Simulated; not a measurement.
# Rb: element swaps in one structure

What happens to the structure of Rb under Rb → Na? Each swap replaces an element on all its sites; cell and atoms are relaxed again.

Computed with an electronic-structure code (DFT PBE+D3(BJ), scalar-relativistic, plane waves, PAW, unless a step's input says otherwise).

### Step 1. The structure to begin with

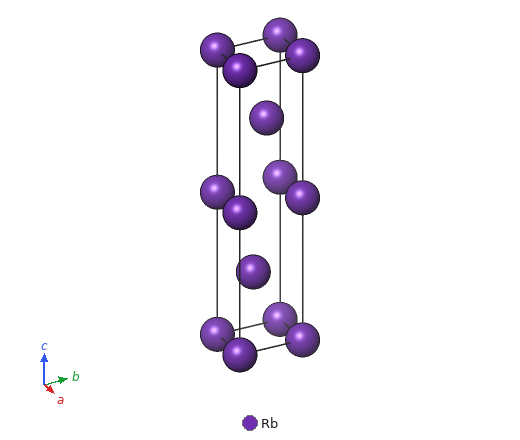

The starting structure, seen slightly off an axis (rubidium purple). Atoms on the faces are drawn again on the opposite ones.

As a file:

```cif
data_structure
_symmetry_space_group_name_H-M 'P 1'
_symmetry_Int_Tables_number 1
_cell_length_a 5.0888
_cell_length_b 5.0888
_cell_length_c 16.8837
_cell_angle_alpha 90.000
_cell_angle_beta 90.000
_cell_angle_gamma 120.000
_cell_volume 378.64
loop_
_atom_site_label
_atom_site_type_symbol
_atom_site_fract_x
_atom_site_fract_y
_atom_site_fract_z
_atom_site_occupancy
Rb1 Rb 0.00000 0.00000 0.00000 1
Rb2 Rb 0.33333 0.66667 0.75000 1
Rb3 Rb 0.00000 0.00000 0.50000 1
Rb4 Rb 0.66667 0.33333 0.25000 1
```

The structure comes from the Materials Project (structure only).

### Step 2. A first look at the start

File input.yaml:

```yaml
crystal:
  lattice:
    - [5.0887797778, 0.0, 0.0]
    - [-2.5443898889, 4.4070125619, 0.0]
    - [0.0, 0.0, 16.88372588]
  atoms:
    - { symbol: Rb, position: [0.0, 0.0, 0.0] }
    - { symbol: Rb, position: [0.33333333, 0.66666667, 0.75] }
    - { symbol: Rb, position: [0.0, 0.0, 0.5] }
    - { symbol: Rb, position: [0.66666667, 0.33333333, 0.25] }
basis:
  ecutwfc: 420
kpoints:
  mp_grid: { grid: [6, 6, 1] }
hamiltonian:
  xc: pbe
  dispersion: d3bj
scf:
  occupations: { method: gaussian, width: 0.1 }
output:
  forces: true
  stress: true
  eigenvalues: true
```

On the command line:

```console
$ dft run input.yaml --threads 1 --pin off --max-ram 2560MiB --backend cpu --events-out ev --progress --plain --runs-dir out
```

Output (excerpt; [...] marks lines left out):

```text
Warning: RAYON_NUM_THREADS=1 ignored (pool sized by the plan → 1); use --threads N
[...]
Pseudopotentials: kind: paw
Pseudopotential: Rb, paw, valence charge 9, recommended cutoff 420 eV (normal), Rb.paw
Functional definition: PBE
[...]
Crystal: 4 atoms, lattice volume = 378.640 Å³
Basis set: ecut = 420 eV, 7395 PW (Γ), exchange–correlation on 72×72×240 points (8 copies of the dense FFT grid, shifted against one another)
Bands: 22, of which v1, the nominal top of the filled ones, is band 18 counted from 1 (17 counted from 0)
Symmetry: 24 space group operations
Space group: P63/mmc (ITA 194), of the structure as read, at distance tolerance 7.2e-5 Å
k-points: 7 of 36
[...]
SCF converged after 6 iterations
Free energy (F): -13069.852892 eV
[...]
E sigma→0 (E₀):  -13069.847403 eV
Entropy (-TS):   -0.010979 eV (-2.745 meV/atom)
Fermi energy:    1.893120 eV
[...]
--- Forces (eV/Å), atoms counted from 1 ---
  atom   1  Rb    -0.00000000     0.00000000     0.00000000
  atom   2  Rb    -0.00000000    -0.00000000    -0.00000000
  atom   3  Rb    -0.00000000     0.00000000     0.00000000
  atom   4  Rb    -0.00000000     0.00000000     0.00000000
[...]
--- Stress (GPa, compression-positive) ---
       -0.164358      -0.000000       0.000000
       -0.000000      -0.164358      -0.000000
        0.000000      -0.000000      -0.475394
  P = ⅓ Tr σ = -0.2680 GPa (-2.680 kbar)
--- Band table (eV; the first three rows and the last of 7) ---
[... band rows left out ...]
[...]
```

Run time: 2.4 s. Hardware: 1 thread of Arm Neoverse V2, shared host; peak memory 0.44 GiB.

Read-out: pressure -0.3 GPa, largest force 0.00 eV/Å, gap on this mesh none (metal). The gap decides the next run's mesh: 12×12×4 points.

### Step 3. Relaxing cell and atoms

Edit input.yaml of step 2 so:

```diff
@@ -13,3 +13,3 @@
 kpoints:
-  mp_grid: { grid: [6, 6, 1] }
+  mp_grid: { grid: [12, 12, 4] }
 hamiltonian:
@@ -23 +23,10 @@
   eigenvalues: true
+  write_density: true
+  write_potential: true
+  elf: true
+  volumetric_format: npy
+relax:
+  adjacent_minimum: "off"
+  f_tol: 0.005
+  max_steps: 80
+  cell: { stress_tol: 0.05 }
```

On the command line:

```console
$ dft run input.yaml --threads 1 --pin off --max-ram 2560MiB --backend cpu --events-out ev --progress --plain --runs-dir out
```

Output:

```text
Warning: RAYON_NUM_THREADS=1 ignored (pool sized by the plan → 1); use --threads N
Engine: dft, aarch64-unknown-linux-gnu
[... 3 set-up lines as earlier in the session ...]
  parameter kappa = 0.804
  parameter beta = 0.06672455060314922
  exchange = pbe_x(kappa = kappa, mu = beta*pi^2/3)
  correlation = pbe_c(beta = beta)
Crystal: 4 atoms, lattice volume = 378.640 Å³
Basis set: ecut = 420 eV, 7395 PW (Γ), exchange–correlation on 72×72×240 points (8 copies of the dense FFT grid, shifted against one another)
Bands: 22, of which v1, the nominal top of the filled ones, is band 18 counted from 1 (17 counted from 0)
[... 2 set-up lines as earlier in the session ...]
k-points: 57 of 576
Non-local potential: Rb, projectors of the file, l = 0: 3, l = 1: 2, l = 2: 2
PAW form: soft (Blöchl's): semilocal exchange-correlation on the pseudo side does not see the compensation charge
PAW one-centre angular grid: Rb, 110 points (default); XC on 64 Gauss nodes
Initial density: superposition of atomic densities (neutral atoms: chi_scale 0, normalization atom), corrected by the library's trained network
Initial wavefunctions: pseudopotential atomic-orbital guess
Functional: x = pbe(κ = 0.804, μ = 0.2195149727645171), c = pbe(β = 0.06672455060314922)
SCF iter   1: F=—  HF=-13069.797264 eV  |F-HF|=—  |Δ(HF+E_count)|=         —  Δρ=2.28e-4  dr2=3.44e-4  ethr=1.77e-3  ⟨swp⟩=7.7  Hψ=5958  notcnv=0
preconditioner: auto → Kerker (q_TF=auto, 1.843 Å⁻¹)  [metal: Δε(μ)=0.065 eV  Ē_g=1.622 eV  σ=0.100 eV  W_gap=0.35  n_scr=50 (ndim 8)  ℏωp=3.8 eV  f_vac=0.000  D(μ)=3.34/eV (n_scr^D=6)]
SCF iter   2: F=—  HF=-13069.797572 eV  |F-HF|=—  |Δ(HF+E_count)|=   3.08e-4  Δρ=1.41e-4  dr2=1.63e-4  ethr=9.56e-7  ⟨swp⟩=3.2  Hψ=3547  notcnv=0
SCF iter   3: F=—  HF=-13069.797590 eV  |F-HF|=—  |Δ(HF+E_count)|=   1.86e-5  Δρ=6.14e-5  dr2=5.49e-5  ethr=4.54e-7  ⟨swp⟩=1.8  Hψ=1371  notcnv=0
SCF iter   4: F=—  HF=-13069.797524 eV  |F-HF|=—  |Δ(HF+E_count)|=   6.63e-5  Δρ=4.10e-5  dr2=8.12e-6  ethr=1.53e-7  ⟨swp⟩=1.8  Hψ=1372  notcnv=0
SCF iter   5: F=—  HF=-13069.797526 eV  |F-HF|=—  |Δ(HF+E_count)|=   1.74e-6  Δρ=1.92e-5  dr2=1.91e-6  ethr=2.25e-8  ⟨swp⟩=1.8  Hψ=1373  notcnv=0
SCF iter   6: F=—  HF=-13069.797526 eV  |F-HF|=—  |Δ(HF+E_count)|=   4.44e-7  Δρ=1.09e-5  dr2=6.99e-7  ethr=5.30e-9  ⟨swp⟩=1.8  Hψ=1370  notcnv=0
SCF iter   7: F=—  HF=-13069.797526 eV  |F-HF|=—  |Δ(HF+E_count)|=   1.10e-8  Δρ=5.69e-6  dr2=1.88e-7  ethr=1.94e-9  ⟨swp⟩=1.6  Hψ=1299  notcnv=0
SCF iter   8: F=-13069.797526 eV  HF=-13069.797526 eV  |F-HF|=1.07e-9  |Δ(HF+E_count)|=   1.02e-9  Δρ=2.67e-6  dr2=3.03e-8  ethr=2.78e-10  ⟨swp⟩=10.6  Hψ=8925  notcnv=0
SCF 1 converged in 8 iterations: F = -13069.797526 eV  dr2 = 3.03e-8
relax step   1: F+E_penalty+E_count = -13069.79752623 eV  Δ(F+E_penalty+E_count) = +0.000e0 eV  max|allowed force component| = 1.446e-18 eV/Å  Δτ_max = 0.0000 Å  P = -0.255 GPa  Ω = 378.640 Å³  (8 SCF iters, dr2 threshold 1.00e-7 eV, accepted)
Crystal: 4 atoms, lattice volume = 374.900 Å³
Basis set: ecut = 420 eV, 7371 PW (Γ), exchange–correlation on 72×72×240 points (8 copies of the dense FFT grid, shifted against one another)
Initial density: handed on by an earlier stage of this run
Initial wavefunctions: those handed on with the density
iter 1 solved again at ethr=5.30e-7 eV; its pass at ethr=3.10e-3 eV (dr2=1.91e-4 eV) is discarded
SCF iter   1: F=—  HF=-13069.803416 eV  |F-HF|=—  |Δ(HF+E_count)|=         —  Δρ=2.51e-5  dr2=5.65e-6  ethr=5.30e-7  ⟨swp⟩=3.4  Hψ=7745  notcnv=0
preconditioner: auto → Kerker (q_TF=auto, 1.846 Å⁻¹)  [metal: Δε(μ)=0.068 eV  Ē_g=1.628 eV  σ=0.100 eV  W_gap=0.36  n_scr=50 (ndim 8)  ℏωp=3.8 eV  f_vac=0.000  D(μ)=3.31/eV (n_scr^D=6)]
SCF iter   2: F=—  HF=-13069.803420 eV  |F-HF|=—  |Δ(HF+E_count)|=   4.69e-6  Δρ=1.47e-5  dr2=2.46e-6  ethr=1.57e-8  ⟨swp⟩=2.3  Hψ=2070  notcnv=0
SCF iter   3: F=—  HF=-13069.803420 eV  |F-HF|=—  |Δ(HF+E_count)|=   1.58e-8  Δρ=5.21e-6  dr2=2.83e-7  ethr=6.84e-9  ⟨swp⟩=2.7  Hψ=2259  notcnv=0
SCF iter   4: F=-13069.803420 eV  HF=-13069.803420 eV  |F-HF|=7.05e-9  |Δ(HF+E_count)|=   1.39e-8  Δρ=1.47e-6  dr2=1.13e-8  ethr=6.67e-10  ⟨swp⟩=9.6  Hψ=8429  notcnv=0
SCF 2 converged in 4 iterations: F = -13069.803420 eV  dr2 = 1.13e-8
relax step   2: F+E_penalty+E_count = -13069.80342038 eV  Δ(F+E_penalty+E_count) = -5.894e-3 eV  max|allowed force component| = 9.252e-18 eV/Å  Δτ_max = 0.0000 Å  P = -0.233 GPa  Ω = 374.900 Å³  energy of the carried Pulay correction = +2.702e-6 eV  (4 SCF iters, dr2 threshold 2.40e-7 eV, accepted)
Crystal: 4 atoms, lattice volume = 338.261 Å³
Basis set: ecut = 420 eV, 6647 PW (Γ), exchange–correlation on 72×72×240 points (8 copies of the dense FFT grid, shifted against one another)
iter 1 solved again at ethr=2.04e-6 eV; its pass at ethr=3.10e-3 eV (dr2=7.36e-4 eV) is discarded
SCF iter   1: F=—  HF=-13069.828694 eV  |F-HF|=—  |Δ(HF+E_count)|=         —  Δρ=2.87e-4  dr2=6.88e-4  ethr=2.04e-6  ⟨swp⟩=4.0  Hψ=10044  notcnv=0
preconditioner: auto → Kerker (q_TF=auto, 1.878 Å⁻¹)  [metal: Δε(μ)=0.037 eV  Ē_g=1.694 eV  σ=0.100 eV  W_gap=0.21  n_scr=38 (ndim 8)  ℏωp=4.0 eV  f_vac=0.000  D(μ)=3.11/eV (n_scr^D=6)]
SCF iter   2: F=—  HF=-13069.828651 eV  |F-HF|=—  |Δ(HF+E_count)|=   4.22e-5  Δρ=1.76e-4  dr2=3.19e-4  ethr=1.91e-6  ⟨swp⟩=1.0  Hψ=1264  notcnv=0
SCF iter   3: F=—  HF=-13069.828581 eV  |F-HF|=—  |Δ(HF+E_count)|=   7.08e-5  Δρ=6.95e-5  dr2=2.75e-5  ethr=8.85e-7  ⟨swp⟩=2.3  Hψ=2017  notcnv=0
SCF iter   4: F=—  HF=-13069.828501 eV  |F-HF|=—  |Δ(HF+E_count)|=   7.93e-5  Δρ=2.04e-5  dr2=1.67e-6  ethr=7.65e-8  ⟨swp⟩=2.1  Hψ=1966  notcnv=0
SCF iter   5: F=—  HF=-13069.828502 eV  |F-HF|=—  |Δ(HF+E_count)|=   4.70e-7  Δρ=6.35e-6  dr2=2.44e-7  ethr=4.63e-9  ⟨swp⟩=2.1  Hψ=2168  notcnv=0
SCF iter   6: F=-13069.828502 eV  HF=-13069.828502 eV  |F-HF|=1.08e-8  |Δ(HF+E_count)|=   1.14e-8  Δρ=1.58e-6  dr2=2.66e-8  ethr=5.66e-10  ⟨swp⟩=10.6  Hψ=9186  notcnv=0
SCF 3 converged in 6 iterations: F = -13069.828502 eV  dr2 = 2.66e-8
relax step   3: F+E_penalty+E_count = -13069.82850177 eV  Δ(F+E_penalty+E_count) = -2.508e-2 eV  max|allowed force component| = 1.735e-17 eV/Å  Δτ_max = 0.0000 Å  P = +0.049 GPa  Ω = 338.261 Å³  energy of the carried Pulay correction = +3.067e-5 eV  (6 SCF iters, dr2 threshold 2.04e-7 eV, accepted)
Crystal: 4 atoms, lattice volume = 343.789 Å³
Basis set: ecut = 420 eV, 6721 PW (Γ), exchange–correlation on 72×72×240 points (8 copies of the dense FFT grid, shifted against one another)
iter 1 solved again at ethr=9.95e-8 eV; its pass at ethr=3.10e-3 eV (dr2=3.58e-5 eV) is discarded
SCF iter   1: F=—  HF=-13069.829297 eV  |F-HF|=—  |Δ(HF+E_count)|=         —  Δρ=5.16e-5  dr2=2.30e-5  ethr=9.95e-8  ⟨swp⟩=3.8  Hψ=9083  notcnv=0
preconditioner: auto → Kerker (q_TF=auto, 1.873 Å⁻¹)  [metal: Δε(μ)=0.041 eV  Ē_g=1.684 eV  σ=0.100 eV  W_gap=0.23  n_scr=50 (ndim 8)  ℏωp=4.0 eV  f_vac=0.000  D(μ)=3.13/eV (n_scr^D=6)]
SCF iter   2: F=—  HF=-13069.829291 eV  |F-HF|=—  |Δ(HF+E_count)|=   6.13e-6  Δρ=3.09e-5  dr2=1.01e-5  ethr=6.38e-8  ⟨swp⟩=1.0  Hψ=1256  notcnv=0
SCF iter   3: F=—  HF=-13069.829284 eV  |F-HF|=—  |Δ(HF+E_count)|=   7.29e-6  Δρ=1.03e-5  dr2=1.07e-6  ethr=2.79e-8  ⟨swp⟩=2.7  Hψ=2178  notcnv=0
SCF iter   4: F=—  HF=-13069.829215 eV  |F-HF|=—  |Δ(HF+E_count)|=   6.87e-5  Δρ=3.18e-6  dr2=4.92e-8  ethr=2.97e-9  ⟨swp⟩=2.3  Hψ=1945  notcnv=0
SCF iter   5: F=-13069.829215 eV  HF=-13069.829215 eV  |F-HF|=2.53e-9  |Δ(HF+E_count)|=   3.12e-8  Δρ=8.11e-7  dr2=3.89e-9  ethr=1.92e-11  ⟨swp⟩=9.5  Hψ=8324  notcnv=0
SCF 4 converged in 5 iterations: F = -13069.829215 eV  dr2 = 3.89e-9
relax step   4: F+E_penalty+E_count = -13069.82921506 eV  Δ(F+E_penalty+E_count) = -7.133e-4 eV  max|allowed force component| = 1.850e-17 eV/Å  Δτ_max = 0.0000 Å  P = -0.003 GPa  Ω = 343.789 Å³  energy of the carried Pulay correction = +2.626e-5 eV  (5 SCF iters, dr2 threshold 6.92e-9 eV, accepted)
Initial wavefunctions: pseudopotential atomic-orbital guess (no wavefunctions were taken with the density)
iter 1 solved again at ethr=4.47e-7 eV; its pass at ethr=3.10e-3 eV (dr2=1.61e-4 eV) is discarded
SCF iter   1: F=—  HF=-13069.829277 eV  |F-HF|=—  |Δ(HF+E_count)|=         —  Δρ=8.10e-6  dr2=3.34e-8  ethr=4.47e-7  ⟨swp⟩=3.8  Hψ=9797  notcnv=0
eigensolver tolerance schedule: the retry pair's looser diagonalisation over-reported the residual by 4815.78 of it (diagonalisation noise at 2.28 of the residual, at the tolerance the schedule requests for it); recorded, not acted on — ethr = c·dr2/N_el stays at c = 1.0e-1
SCF iter   2: F=—  HF=-13069.829195 eV  |F-HF|=—  |Δ(HF+E_count)|=   8.24e-5  Δρ=4.13e-6  dr2=8.62e-9  ethr=9.29e-11  ⟨swp⟩=3.3  Hψ=3210  notcnv=0
SCF iter   3: F=—  HF=-13069.829195 eV  |F-HF|=—  |Δ(HF+E_count)|=   9.47e-9  Δρ=5.34e-7  dr2=8.90e-10  ethr=2.40e-11  ⟨swp⟩=2.2  Hψ=2118  notcnv=0
SCF iter   4: F=—  HF=-13069.829195 eV  |F-HF|=—  |Δ(HF+E_count)|=  2.96e-10  Δρ=2.03e-7  dr2=3.45e-10  ethr=2.47e-12  ⟨swp⟩=1.0  Hψ=1254  notcnv=0
SCF iter   5: F=-13069.829195 eV  HF=-13069.829195 eV  |F-HF|=5.46e-12  |Δ(HF+E_count)|=  1.33e-10  Δρ=8.89e-8  dr2=1.12e-11  ethr=1.00e-12  ⟨swp⟩=6.1  Hψ=7256  notcnv=0
SCF 5 converged in 5 iterations: F = -13069.829195 eV  dr2 = 1.12e-11
relax step   5: F+E_penalty+E_count = -13069.82919495 eV  Δ(F+E_penalty+E_count) = +2.011e-5 eV  max|allowed force component| = 1.966e-17 eV/Å  Δτ_max = 0.0000 Å  P = -0.003 GPa  Ω = 343.789 Å³  stress off target by 1.77e-2 GPa  SCF on the basis re-selected at this cell (its energy is not comparable with the rows above)  (5 SCF iters)
basis re-selected at this cell: Δ(F+E_penalty+E_count) = +2.011e-5 eV, ΔP = -0.000 GPa vs the last step (what re-selecting the basis moved, of the pressure what is left beyond the Pulay correction that the steps carried, after the strain that the cell walked since its last selection, with what the two solves' SCF thresholds leave and, on support functions, any second-order correction that the steps lacked; it is no measure of the basis error at this ecutwfc). This SCF's stress stands 1.77e-2 GPa from its target on what of the cell is left free (relax.cell.stress_tol is 5.00e-2 GPa) and its largest allowed force component is 1.97e-17 eV/Å (relax.f_tol is 5.00e-3 eV/Å): within both
SCF converged after 5 iterations
Free energy (F): -13069.829195 eV
Harris-Foulkes:  -13069.829195 eV  (|F-HF|=5.46e-12)
Internal energy: -13069.813551 eV  (E = F + TS)
E sigma→0 (E₀):  -13069.821373 eV
Entropy (-TS):   -0.015644 eV (-3.911 meV/atom)
Fermi energy:    2.184502 eV
--- Per-component energies (eV) ---
  E_band       = -466.017822
  E_kinetic    = 763.485308
  E_local      = -2787.493720  (includes V_loc(G=0)·N_el)
  E_nonlocal   = 694.584696
  E_hartree    = 776.200891
  E_xc         = -517.342116
  E_vxc        = -541.062204  (∫ρ·V_xc dr)
  E_paw        = -10472.120399  (= ΣΔE_a)
  E_vpaw       = -147.933644  (= ΣTr[D̂ρ^β])
  E_aug_tail   = -0.000003  (compensation charges beyond the density's cutoff)
  E_ewald      = -1526.699464
  E_disp       = -0.428743  (pairwise vdW)
  E_smearing   = -0.015644  (= −TS)
  E_closure    = 0.000000  (closes the sum)
  Σ components = -13069.829195   (vs F -13069.829195, Δ=0.00e0)
--- Forces (eV/Å), atoms counted from 1 ---
  atom   1  Rb     0.00000000     0.00000000    -0.00000000
  atom   2  Rb    -0.00000000    -0.00000000     0.00000000
  atom   3  Rb     0.00000000    -0.00000000     0.00000000
  atom   4  Rb    -0.00000000     0.00000000    -0.00000000
  max |Σ_I F_I| component: 2.31e-18 eV/Å
--- Stress (GPa, compression-positive) ---
        0.003610      -0.000000      -0.000000
       -0.000000       0.003610       0.000000
       -0.000000       0.000000      -0.017706
  P = ⅓ Tr σ = -0.0035 GPa (-0.035 kbar)
--- Band table (eV; the first three rows and the last of 57) ---
  k-point 0: bands = ["-26.6791", "-26.6769", "-26.6762", "-26.6740", "-10.8322", "-10.7757", "-10.7746", "-10.7327", "-10.7327", "-10.7250", "-10.7250", "-10.7247", "-10.7247", "-10.7169", "-10.7169", "-10.7164", "0.1393", "0.8440", "0.8445", "2.3163", "2.8867", "4.5251"]
  k-point 1: bands = ["-26.6789", "-26.6776", "-26.6755", "-26.6742", "-10.8279", "-10.7972", "-10.7529", "-10.7321", "-10.7321", "-10.7279", "-10.7279", "-10.7218", "-10.7218", "-10.7210", "-10.7175", "-10.7175", "0.1856", "0.5450", "1.2078", "2.0425", "3.1662", "4.0738"]
  k-point 2: bands = ["-26.6784", "-26.6784", "-26.6747", "-26.6747", "-10.8157", "-10.8157", "-10.7338", "-10.7338", "-10.7304", "-10.7304", "-10.7304", "-10.7304", "-10.7192", "-10.7192", "-10.7192", "-10.7192", "0.3226", "0.3226", "1.6180", "1.6180", "3.6126", "3.6126"]
  k-point 56: bands = ["-26.6731", "-26.6731", "-26.6725", "-26.6725", "-10.8052", "-10.8052", "-10.7998", "-10.7998", "-10.7855", "-10.7855", "-10.7809", "-10.7809", "-10.7464", "-10.7464", "-10.7460", "-10.7460", "3.0366", "3.0366", "3.0633", "3.0633", "3.0873", "3.0873"]
--- Relaxed structure (4 steps of the walk, 4 accepted, 1 SCFs on fresh bases) ---
  F+E_penalty+E_count = -13069.82919495 eV   max|allowed force component| = 1.966e-17 eV/Å   (the final SCF, on the basis selected at the relaxed cell)
  cell:  # Å, volume = 343.7889 Å³
    - [4.956241836833367, -3.79317978881726e-33, 6.485598976662289e-18]
    - [-2.4781209184166837, 4.292231337996945, -3.2427994883311445e-18]
    - [2.1518139921582692e-17, 0.0, 16.16055570590306]
  atoms:
    - { symbol: Rb, position: [-2.6946191388145505e-34, 7.647759917543297e-35, 1.2179370037476897e-36] }
    - { symbol: Rb, position: [0.3333333333333333, 0.6666666666666666, 0.7500000000000001] }
    - { symbol: Rb, position: [3.851859888774472e-34, 2.103133977324407e-34, 0.5000000000000001] }
    - { symbol: Rb, position: [0.6666666666666666, 0.3333333333333333, 0.25000000000000006] }
```

It took 1.7 min on 1 thread of Arm Neoverse V2, shared host; peak memory 0.71 GiB.

The steps of the relaxation:

| step | energy from step 1 (eV/cell) | largest force component (eV/Å) | pressure (GPa) | volume (Å³) |
| --- | --- | --- | --- | --- |
| 1 | 0.0000 | 0.0000 | -0.25 | 378.64 |
| 2 | -0.0059 | 0.0000 | -0.23 | 374.90 |
| 3 | -0.0310 | 0.0000 | 0.05 | 338.26 |
| 4 | -0.0317 | 0.0000 | 0.00 | 343.79 |
| 5 | -0.0317 | 0.0000 | 0.00 | 343.79 |

Step 1 is the start. Step 5 repeats the geometry before it on a plane-wave basis chosen anew for that cell, so its energy need not be comparable with the rows above.

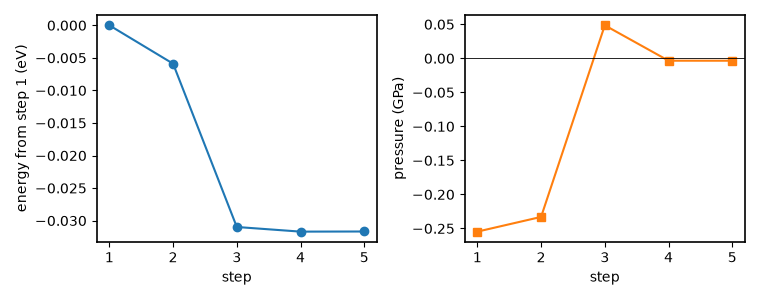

Energy and pressure along the relaxation.

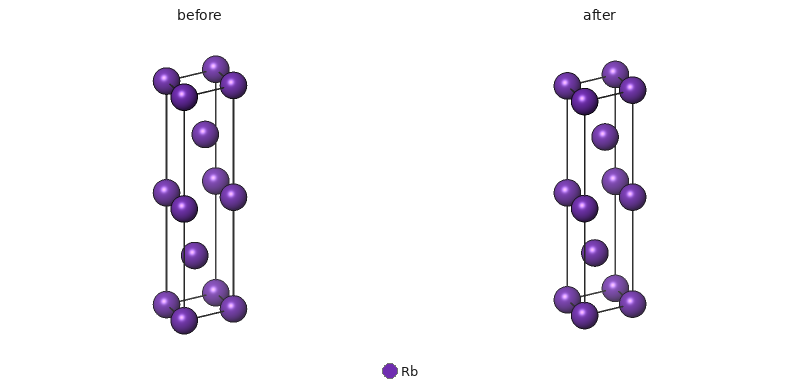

Before and after, at one scale.

|  | before | after | change |
| --- | --- | --- | --- |
| a (Å) | 5.089 | 4.956 | -2.6 % |
| b (Å) | 5.089 | 4.956 | -2.6 % |
| c (Å) | 16.884 | 16.161 | -4.3 % |
| volume (Å³/atom) | 94.66 | 85.95 | -9.2 % |
| shortest distance (Å) | 5.089 | 4.951 | -2.7 % |
| space group (0.01 Å) | P6_3/mmc | P6_3/mmc | same |

Forces and stress were held to the start's 24 operations: a distortion of lower symmetry was not tested.

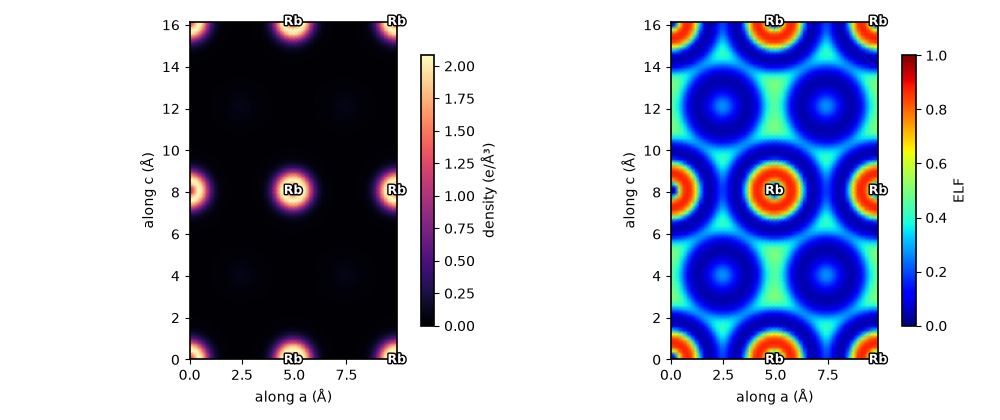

Density (left) and ELF (right) in a lattice plane of the grid's cell (edges 4.96 and 16.16 Å, at 0.000 of the third edge), which holds Rb. Only atoms in the plane are labelled. Both are smooth fields of the valence electrons: close to the nuclei they are not physical.

[end of part 1 of 4]
